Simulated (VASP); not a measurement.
# How smearing and plane-wave cutoff change a VASP run on CoSi2, part 3 of 4

Aim: find what the smearing and plane-wave cutoff change for CoSi2, and what they cost. The series runs use r2SCAN. The start is a cell from a database of measured crystal structures.

VASP 6.6.1; r2SCAN, spin-polarised from a ferromagnetic start (one magnetic atom a cell); plane waves and PAW (Co, Si).

Still holding for the runs below: The k-mesh is coarse for a metal.

So far. Step 11 (Smearing: ISMEAR = 1, SIGMA = 0.5): Against the run before the energy at zero width moves by -0.92 meV an atom and the pressure by -0.14 GPa, after 15 cycles in 77 s. The entropy term T·S comes to 7.80 meV an atom in size. Step 12 (Smearing: ISMEAR = -5): Against the first of the series the energy at zero width moves by +0.71 meV an atom and the pressure by +0.04 GPa, after 17 cycles in 75 s.

The database entry behind the starting cell differs from later determinations by our own check (0.1 to 0.3 % short, probably kX units), so it need not match the best structure at ambient conditions.

### Step 13. The smearing series as a table

This step: convergence of r2SCAN results with the smearing; plane waves and PAW (VASP 6.6.1).

No new run; the numbers come from the runs before.

One cell and one 7×7×7 mesh. Free energy against width, by row:

| Gaussian width σ (eV) | free energy less that at the narrowest width (meV/atom) |
| --- | --- |
| 0.01 | 0 |
| 0.05 | -0.48 |
| 0.1 | -1.42 |
| 0.2 | -3.73 |
| 0.5 | -19.86 |

Differences are taken from the run with ISMEAR = 0, SIGMA = 0.01. Results of the series, by row:

| setting | status | energy less the reference (meV/atom) | pressure (GPa) | moment (μB) | SCF cycles | wall time (s) |
| --- | --- | --- | --- | --- | --- | --- |
| ISMEAR = 0, SIGMA = 0.01 | converged | 0 | -4.737 | -0.0553 | 15 | 73 |
| ISMEAR = 0, SIGMA = 0.05 | converged | -0.06423 | -4.661 | -1.00e-4 | 16 | 69 |
| ISMEAR = 0, SIGMA = 0.1 | converged | -0.4788 | -4.778 | -1.00e-4 | 15 | 72 |
| ISMEAR = 0, SIGMA = 0.2 | converged | -0.7652 | -4.763 | -2.00e-4 | 15 | 67 |
| ISMEAR = 0, SIGMA = 0.5 | converged | -0.176 | -4.529 | -1.00e-4 | 15 | 47 |
| ISMEAR = 1, SIGMA = 0.01 | converged | 0.009837 | -4.736 | -0.0553 | 15 | 76 |
| ISMEAR = 1, SIGMA = 0.05 | converged | 0.06832 | -4.707 | -0.0275 | 15 | 79 |
| ISMEAR = 1, SIGMA = 0.1 | converged | -0.06509 | -4.672 | -2.00e-4 | 16 | 59 |
| ISMEAR = 1, SIGMA = 0.2 | converged | -0.7083 | -4.793 | -2.00e-4 | 15 | 72 |
| ISMEAR = 1, SIGMA = 0.5 | converged | -1.628 | -4.932 | -1.00e-4 | 15 | 77 |
| ISMEAR = -5 | converged | 0.7059 | -4.693 | 0 | 17 | 75 |

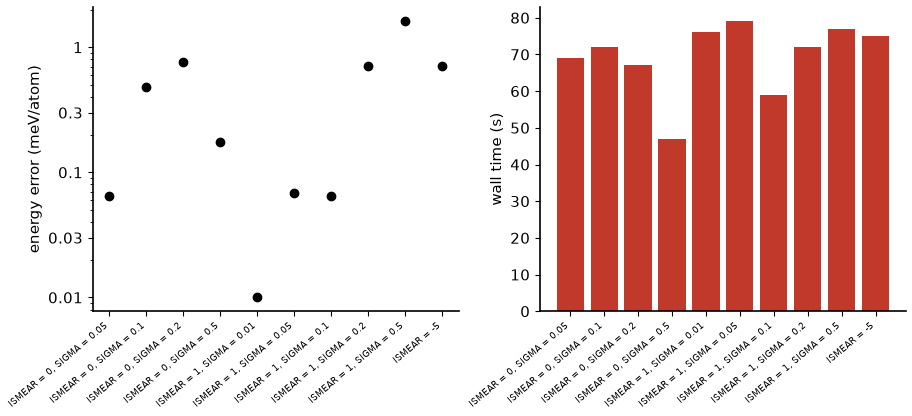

The energy error in size, against the reference run (errors under 0.01 are drawn at 0.01), and the wall time by setting.

### Step 14. Plane-wave cutoff: ENCUT = 160

This step: r2SCAN, spin-polarised from a ferromagnetic start (one magnetic atom a cell); plane waves and PAW (Co, Si) (VASP 6.6.1).

The basis grows with ENCUT, and energy and stress both move with it.

The input, INCAR:

```
SYSTEM = CoSi2
PREC = Accurate
ENCUT = 160
EDIFF = 1E-06
NELM = 100
ISMEAR = -1
SIGMA = 0.05
LREAL = .FALSE.
ALGO = Normal
METAGGA = R2SCAN
LASPH = .TRUE.
NBANDS = 18
ISPIN = 2
MAGMOM = 2 0 0
LMAXMIX = 4
LORBIT = 11
LWAVE = .FALSE.
LCHARG = .FALSE.
KPAR = 4
ISIF = 2
```

The input, POSCAR:

```
CoSi2
1.0
    0.0000000000      2.6780000000      2.6780000000
    2.6780000000      0.0000000000      2.6780000000
    2.6780000000      2.6780000000      0.0000000000
Co Si
1 2
Direct
    0.0000000000      0.0000000000      0.0000000000
    0.2500000000      0.2500000000      0.2500000000
    0.7500000000      0.7500000000      0.7500000000
```

The input, KPOINTS:

```
Automatic mesh
0
Gamma
7 7 7
0 0 0
```

The projector-augmented-wave data sets are Co and Si (PBE family, release 64).

Command:

```bash
$ mpirun -np 4 vasp_std
```

Output:

```text
[... set-up lines as in an earlier step ...]
 entering main loop
       N       E                     dE             d eps       ncg     rms          rms(c)
DAV:   1    -0.224842063988E+01   -0.22484E+01   -0.33959E+03  1672   0.316E+02
DAV:   2    -0.347197656567E+02   -0.32471E+02   -0.29874E+02  1656   0.927E+01
DAV:   3    -0.353116546223E+02   -0.59189E+00   -0.58731E+00  1640   0.124E+01
DAV:   4    -0.353131498513E+02   -0.14952E-02   -0.14950E-02  1672   0.678E-01
DAV:   5    -0.353131552567E+02   -0.54054E-05   -0.54065E-05  1610   0.395E-02    0.293E+01
DAV:   6    -0.376187521511E+02   -0.23056E+01   -0.40239E+01  1508   0.758E+01    0.198E+01
DAV:   7    -0.291411998099E+02    0.84776E+01   -0.12637E+01  1498   0.455E+01    0.671E+00
DAV:   8    -0.294931692839E+02   -0.35197E+00   -0.27303E+00  1578   0.158E+01    0.644E+00
DAV:   9    -0.291506956911E+02    0.34247E+00   -0.99764E-01  1486   0.109E+01    0.102E+00
DAV:  10    -0.291604101918E+02   -0.97145E-02   -0.22172E-02  1552   0.896E-01    0.725E-01
DAV:  11    -0.291582595778E+02    0.21506E-02   -0.16087E-02  1570   0.140E+00    0.280E-01
DAV:  12    -0.291579287044E+02    0.33087E-03   -0.12230E-03  1528   0.312E-01    0.990E-02
DAV:  13    -0.291577750995E+02    0.15360E-03   -0.27571E-04  1600   0.154E-01    0.514E-02
DAV:  14    -0.291577879562E+02   -0.12857E-04   -0.49867E-05  1534   0.463E-02    0.277E-02
DAV:  15    -0.291577841127E+02    0.38436E-05   -0.44088E-06  1606   0.183E-02    0.103E-02
DAV:  16    -0.291577808689E+02    0.32437E-05   -0.15997E-06   988   0.113E-02    0.277E-03
DAV:  17    -0.291577792801E+02    0.15889E-05   -0.34185E-07   752   0.407E-03    0.137E-03
DAV:  18    -0.291577787738E+02    0.50631E-06   -0.60569E-08   752   0.229E-03
   1 F= -.29157779E+02 E0= -.29153789E+02  d E =-.797945E-02  mag=     0.0000
```

It took 23 s on 4 MPI ranks of AMD EPYC 7R43, shared host; peak memory 0.37 GiB.

OUTCAR, selected parts (step 14):

```text
   ENCUT  =  160.0 eV  11.76 Ry    3.43 a.u.   3.91  3.91  3.91*2*pi/ulx,y,z

   NELECT =      17.0000    total number of electrons

 E-fermi :   9.9082

 spin component 1
 k-point     1 :       0.0000    0.0000    0.0000
  band No.  band energies     occupation
    ...
      2       5.5738      1.00000
      3       5.5738      1.00000
      4       5.5738      1.00000
      5       7.5653      1.00000
      6       7.5653      1.00000
      7      11.1868      0.00000
      8      13.6841      0.00000
      9      13.6841      0.00000
     10      13.6841      0.00000
     11      13.7655      0.00000
    ...

 k-point     2 :       0.1429    0.0000    0.0000
  band No.  band energies     occupation
    ...
      2       4.8541      1.00000
      3       5.6445      1.00000
      4       5.6445      1.00000
      5       7.4821      1.00000
      6       7.4821      1.00000
      7      10.5179      0.00001
      8      12.0896      0.00000
      9      12.2848      0.00000
     10      12.2848      0.00000
     11      14.7270      0.00000
    ...

  Total      -31.7049998    -31.7049998    -31.7049998     -0.0000000      0.0000000      0.0000000
  in kB    -1322.4419680  -1322.4419680  -1322.4419680     -0.0000000      0.0000000      0.0000000
  external PRESSURE =   -1322.4419680 kB  Pullay stress =       0.0000000 kB

 POSITION                                       TOTAL-FORCE (eV/Angst)
 -----------------------------------------------------------------------------------
      0.00000      0.00000      0.00000        -0.000000     -0.000000     -0.000000
      1.33900      1.33900      1.33900        -0.000000     -0.000000     -0.000000
      4.01700      4.01700      4.01700         0.000000      0.000000      0.000000
 -----------------------------------------------------------------------------------
    total drift:                                0.000000     -0.000000     -0.000000

  FREE ENERGIE OF THE ION-ELECTRON SYSTEM (eV)
  ---------------------------------------------------
  free  energy   TOTEN  =       -29.1577787738 eV

  energy  without entropy=      -29.1497993197  energy(sigma->0) =      -29.15378905

 magnetization (x)
# of ion       s       p       d       tot
------------------------------------------
    1        0.000   0.000   0.000   0.000
    2       -0.000  -0.000   0.000  -0.000
    3       -0.000  -0.000   0.000  -0.000
--------------------------------------------------
tot          0.000   0.000   0.000   0.000

[... 5 parts as in an earlier step ...]

[... 16 further parts left out ...]
```

This step gave:

- electronic steps: 18
- free energy (TOTEN): -29.16 eV
- energy at zero smearing: -29.15 eV
- Fermi energy: 9.908 eV
- pressure: -132.2 GPa

The series starts at -9.7179 eV an atom and -132.24 GPa, after 18 cycles in 23 s.

### Step 15. Plane-wave cutoff: ENCUT = 200

Changes to INCAR since step 14:

```diff
@@ -2,3 +2,3 @@
 PREC = Accurate
-ENCUT = 160
+ENCUT = 200
 EDIFF = 1E-06
```

POSCAR is that of step 14.

KPOINTS is that of step 14.

Command:

```bash
$ mpirun -np 4 vasp_std
```

Output:

```text
[... set-up lines as in an earlier step ...]
 entering main loop
       N       E                     dE             d eps       ncg     rms          rms(c)
DAV:   1     0.107144714653E+02    0.10714E+02   -0.38795E+03  1560   0.402E+02
DAV:   2    -0.341784450106E+02   -0.44893E+02   -0.40799E+02  1566   0.115E+02
DAV:   3    -0.353903845369E+02   -0.12119E+01   -0.11979E+01  1730   0.198E+01
DAV:   4    -0.353967015997E+02   -0.63171E-02   -0.63153E-02  1612   0.152E+00
[...]
DAV:  13    -0.315659641897E+02   -0.12087E-04   -0.79218E-05  1542   0.789E-02    0.196E-02
DAV:  14    -0.315659585315E+02    0.56582E-05   -0.68369E-06  1634   0.247E-02    0.772E-03
DAV:  15    -0.315659588748E+02   -0.34329E-06   -0.87801E-07   860   0.872E-03
   1 F= -.31565959E+02 E0= -.31561938E+02  d E =-.804234E-02  mag=    -0.0002
```

It took 28 s on 4 MPI ranks; peak memory 0.35 GiB.

OUTCAR, selected parts (step 15):

```text
  Total       -8.4168773     -8.4168773     -8.4168773     -0.0000000      0.0000000      0.0000000
  in kB     -351.0749675   -351.0749675   -351.0749675     -0.0000000      0.0000000      0.0000000
  external PRESSURE =    -351.0749675 kB  Pullay stress =       0.0000000 kB

 POSITION                                       TOTAL-FORCE (eV/Angst)
 -----------------------------------------------------------------------------------
      0.00000      0.00000      0.00000        -0.000000     -0.000000     -0.000000
      1.33900      1.33900      1.33900         0.000000      0.000000      0.000000
      4.01700      4.01700      4.01700        -0.000000     -0.000000      0.000000
 -----------------------------------------------------------------------------------
    total drift:                                0.000000      0.000000     -0.000000

  FREE ENERGIE OF THE ION-ELECTRON SYSTEM (eV)
  ---------------------------------------------------
  free  energy   TOTEN  =       -31.5659588748 eV

  energy  without entropy=      -31.5579165346  energy(sigma->0) =      -31.56193770

 magnetization (x)
# of ion       s       p       d       tot
------------------------------------------
    1       -0.000  -0.000   0.000   0.000
    2       -0.000  -0.000   0.000  -0.000
    3       -0.000  -0.000   0.000  -0.000
--------------------------------------------------
tot         -0.000  -0.000   0.000   0.000

[... 1 part as in an earlier step ...]

[... 2 further parts left out ...]
[key lines of the parts left out:]
E-fermi :  10.0058
```

Against the run before the energy moves by -802.72 meV an atom and the pressure by +97.14 GPa, after 15 cycles in 28 s.

### Step 16. Plane-wave cutoff: ENCUT = 240

Changes to INCAR since step 15:

```diff
@@ -2,3 +2,3 @@
 PREC = Accurate
-ENCUT = 200
+ENCUT = 240
 EDIFF = 1E-06
```

POSCAR is that of step 15.

KPOINTS is that of step 15.

Command:

```bash
$ mpirun -np 4 vasp_std
```

Output:

```text
[... set-up lines as in an earlier step ...]
 entering main loop
       N       E                     dE             d eps       ncg     rms          rms(c)
DAV:   1     0.169545427925E+02    0.16955E+02   -0.43936E+03  1576   0.482E+02
DAV:   2    -0.336989059975E+02   -0.50653E+02   -0.45323E+02  1588   0.128E+02
DAV:   3    -0.352853945348E+02   -0.15865E+01   -0.15691E+01  1752   0.251E+01
DAV:   4    -0.352995011558E+02   -0.14107E-01   -0.14100E-01  1662   0.241E+00
[...]
DAV:  13    -0.319157521055E+02   -0.27097E-04   -0.11206E-04  1578   0.957E-02    0.289E-02
DAV:  14    -0.319157432182E+02    0.88873E-05   -0.67911E-06  1624   0.205E-02    0.109E-02
DAV:  15    -0.319157431733E+02    0.44875E-07   -0.11630E-06  1026   0.143E-02
   1 F= -.31915743E+02 E0= -.31911717E+02  d E =-.805268E-02  mag=    -0.0000
```

The job ended after 34 s (4 MPI ranks; peak memory 0.39 GiB).

From OUTCAR (step 16):

```text
  Total       -2.5007529     -2.5007529     -2.5007529     -0.0000000      0.0000000      0.0000000
  in kB     -104.3084884   -104.3084884   -104.3084884     -0.0000000      0.0000000      0.0000000
  external PRESSURE =    -104.3084884 kB  Pullay stress =       0.0000000 kB

 POSITION                                       TOTAL-FORCE (eV/Angst)
 -----------------------------------------------------------------------------------
      0.00000      0.00000      0.00000         0.000000      0.000000      0.000000
      1.33900      1.33900      1.33900         0.000000      0.000000      0.000000
      4.01700      4.01700      4.01700        -0.000000     -0.000000     -0.000000
 -----------------------------------------------------------------------------------
    total drift:                               -0.000000     -0.000000      0.000000

  FREE ENERGIE OF THE ION-ELECTRON SYSTEM (eV)
  ---------------------------------------------------
  free  energy   TOTEN  =       -31.9157431733 eV

  energy  without entropy=      -31.9076904887  energy(sigma->0) =      -31.91171683

[... 2 parts as in an earlier step ...]

[... 2 further parts left out ...]
[key lines of the parts left out:]
E-fermi :  10.0374
```

Against the run before the energy moves by -116.59 meV an atom and the pressure by +24.68 GPa, after 15 cycles in 34 s.

### Step 17. Plane-wave cutoff: ENCUT = 270

Changes to INCAR since step 16:

```diff
@@ -2,3 +2,3 @@
 PREC = Accurate
-ENCUT = 240
+ENCUT = 270
 EDIFF = 1E-06
```

POSCAR is that of step 16.

KPOINTS is that of step 16.

Command:

```bash
$ mpirun -np 4 vasp_std
```

Output:

```text
[... set-up lines as in an earlier step ...]
 entering main loop
       N       E                     dE             d eps       ncg     rms          rms(c)
DAV:   1     0.261809037934E+02    0.26181E+02   -0.45365E+03  1488   0.534E+02
DAV:   2    -0.332252403455E+02   -0.59406E+02   -0.52998E+02  1550   0.143E+02
DAV:   3    -0.352676610895E+02   -0.20424E+01   -0.20084E+01  1774   0.297E+01
DAV:   4    -0.352936606943E+02   -0.26000E-01   -0.25976E-01  1682   0.332E+00
[...]
DAV:  13    -0.319832440330E+02   -0.24590E-04   -0.12383E-04  1590   0.106E-01    0.279E-02
DAV:  14    -0.319832408429E+02    0.31902E-05   -0.72339E-06  1664   0.178E-02    0.120E-02
DAV:  15    -0.319832408006E+02    0.42223E-07   -0.12419E-06   976   0.160E-02
   1 F= -.31983241E+02 E0= -.31979227E+02  d E =-.802828E-02  mag=    -0.0001
```

It took 30 s on 4 MPI ranks; peak memory 0.39 GiB.

OUTCAR, selected parts (step 17):

```text
  Total       -1.3596133     -1.3596133     -1.3596133      0.0000000      0.0000000     -0.0000000
  in kB      -56.7106051    -56.7106051    -56.7106051      0.0000000      0.0000000     -0.0000000
  external PRESSURE =     -56.7106051 kB  Pullay stress =       0.0000000 kB

 POSITION                                       TOTAL-FORCE (eV/Angst)
 -----------------------------------------------------------------------------------
      0.00000      0.00000      0.00000        -0.000000      0.000000     -0.000000
      1.33900      1.33900      1.33900         0.000000     -0.000000     -0.000000
      4.01700      4.01700      4.01700        -0.000000      0.000000      0.000000
 -----------------------------------------------------------------------------------
    total drift:                               -0.000000     -0.000000      0.000000

  FREE ENERGIE OF THE ION-ELECTRON SYSTEM (eV)
  ---------------------------------------------------
  free  energy   TOTEN  =       -31.9832408006 eV

  energy  without entropy=      -31.9752125160  energy(sigma->0) =      -31.97922666

[... 2 parts as in an earlier step ...]

[... 2 further parts left out ...]
[key lines of the parts left out:]
E-fermi :  10.0419
```

Against the run before the energy moves by -22.50 meV an atom and the pressure by +4.76 GPa, after 15 cycles in 30 s.

### Step 18. Plane-wave cutoff: ENCUT = 310

Changes to INCAR since step 17:

```diff
@@ -2,3 +2,3 @@
 PREC = Accurate
-ENCUT = 270
+ENCUT = 310
 EDIFF = 1E-06
```

POSCAR is that of step 17.

KPOINTS is that of step 17.

Command:

```bash
$ mpirun -np 4 vasp_std
```

Output:

```text
[... set-up lines as in an earlier step ...]
 entering main loop
       N       E                     dE             d eps       ncg     rms          rms(c)
DAV:   1     0.333594543060E+02    0.33359E+02   -0.48664E+03  1480   0.603E+02
DAV:   2    -0.326990177892E+02   -0.66058E+02   -0.58868E+02  1592   0.156E+02
DAV:   3    -0.352773982275E+02   -0.25784E+01   -0.25300E+01  1826   0.339E+01
DAV:   4    -0.353139669526E+02   -0.36569E-01   -0.36527E-01  1716   0.398E+00
[...]
DAV:  13    -0.320041790932E+02   -0.24239E-04   -0.13181E-04  1642   0.119E-01    0.246E-02
DAV:  14    -0.320041760913E+02    0.30019E-05   -0.78785E-06  1696   0.198E-02    0.120E-02
DAV:  15    -0.320041759643E+02    0.12692E-06   -0.11251E-06   914   0.156E-02
   1 F= -.32004176E+02 E0= -.32000147E+02  d E =-.805762E-02  mag=    -0.0002
```

Wall time 44 s (4 MPI ranks); peak memory 0.47 GiB; 2.8 min of CPU time.

OUTCAR, selected parts (step 18):

```text
  Total       -1.1370028     -1.1370028     -1.1370028      0.0000000      0.0000000     -0.0000000
  in kB      -47.4253361    -47.4253361    -47.4253361      0.0000000      0.0000000     -0.0000000
  external PRESSURE =     -47.4253361 kB  Pullay stress =       0.0000000 kB

 POSITION                                       TOTAL-FORCE (eV/Angst)
 -----------------------------------------------------------------------------------
      0.00000      0.00000      0.00000         0.000000     -0.000000      0.000000
      1.33900      1.33900      1.33900        -0.000000     -0.000000     -0.000000
      4.01700      4.01700      4.01700         0.000000      0.000000      0.000000
 -----------------------------------------------------------------------------------
    total drift:                               -0.000000      0.000000      0.000000

  FREE ENERGIE OF THE ION-ELECTRON SYSTEM (eV)
  ---------------------------------------------------
  free  energy   TOTEN  =       -32.0041759643 eV

  energy  without entropy=      -31.9961183490  energy(sigma->0) =      -32.00014716

[... 2 parts as in an earlier step ...]

[... 2 further parts left out ...]
[key lines of the parts left out:]
E-fermi :  10.0391
```

Against the run before the energy moves by -6.97 meV an atom and the pressure by +0.93 GPa, after 15 cycles in 44 s.

### Step 19. Plane-wave cutoff: ENCUT = 350

Changes to INCAR since step 18:

```diff
@@ -2,3 +2,3 @@
 PREC = Accurate
-ENCUT = 310
+ENCUT = 350
 EDIFF = 1E-06
```

POSCAR is that of step 18.

KPOINTS is that of step 18.

Command:

```bash
$ mpirun -np 4 vasp_std
```

Output:

```text
[... set-up lines as in an earlier step ...]
 entering main loop
       N       E                     dE             d eps       ncg     rms          rms(c)
DAV:   1     0.375526249648E+02    0.37553E+02   -0.52831E+03  1456   0.677E+02
DAV:   2    -0.323901038193E+02   -0.69943E+02   -0.61679E+02  1556   0.164E+02
DAV:   3    -0.352864442913E+02   -0.28963E+01   -0.28426E+01  1802   0.378E+01
DAV:   4    -0.353311348857E+02   -0.44691E-01   -0.44642E-01  1718   0.446E+00
[...]
DAV:  13    -0.320086713977E+02   -0.23217E-04   -0.13254E-04  1646   0.123E-01    0.256E-02
DAV:  14    -0.320086689135E+02    0.24843E-05   -0.81603E-06  1678   0.197E-02    0.117E-02
DAV:  15    -0.320086689375E+02   -0.24008E-07   -0.11193E-06   920   0.158E-02
   1 F= -.32008669E+02 E0= -.32004639E+02  d E =-.805973E-02  mag=    -0.0002
```

The job ended after 47 s (4 MPI ranks; peak memory 0.46 GiB).

Parts of OUTCAR (step 19):

```text
  Total       -1.1545724     -1.1545724     -1.1545724      0.0000000      0.0000000     -0.0000000
  in kB      -48.1581763    -48.1581763    -48.1581763      0.0000000      0.0000000     -0.0000000
  external PRESSURE =     -48.1581763 kB  Pullay stress =       0.0000000 kB

 POSITION                                       TOTAL-FORCE (eV/Angst)
 -----------------------------------------------------------------------------------
      0.00000      0.00000      0.00000        -0.000000     -0.000000     -0.000000
      1.33900      1.33900      1.33900        -0.000000     -0.000000     -0.000000
      4.01700      4.01700      4.01700         0.000000      0.000000      0.000000
 -----------------------------------------------------------------------------------
    total drift:                               -0.000000      0.000000      0.000000

  FREE ENERGIE OF THE ION-ELECTRON SYSTEM (eV)
  ---------------------------------------------------
  free  energy   TOTEN  =       -32.0086689375 eV

  energy  without entropy=      -32.0006092041  energy(sigma->0) =      -32.00463907

[... 2 parts as in an earlier step ...]

[... 2 further parts left out ...]
[key lines of the parts left out:]
E-fermi :  10.0362
```

Against the run before the energy moves by -1.50 meV an atom and the pressure by -0.07 GPa, after 15 cycles in 47 s.

(Continued in part 4 of 4.)

[Lines on the potential files, build, host, timing and source positions are cut from VASP's logs without a mark.]

[Logs are printed without paths, hosts, clocks, repeated set-up lines and the standing remarks that a program may print on its own settings, such as how far it seeks lower states.]

[Hosts, paths, dates, database ids (printed as entryN), source tags and the programs' standing remarks are cut or masked in the printed files.]

[A measured line is paired with the nearest computed mode of its activity, which favours agreement.]

[In band tables of VASP the shares of atoms and orbitals are scaled to a sum of 1 inside the atoms' spheres.]
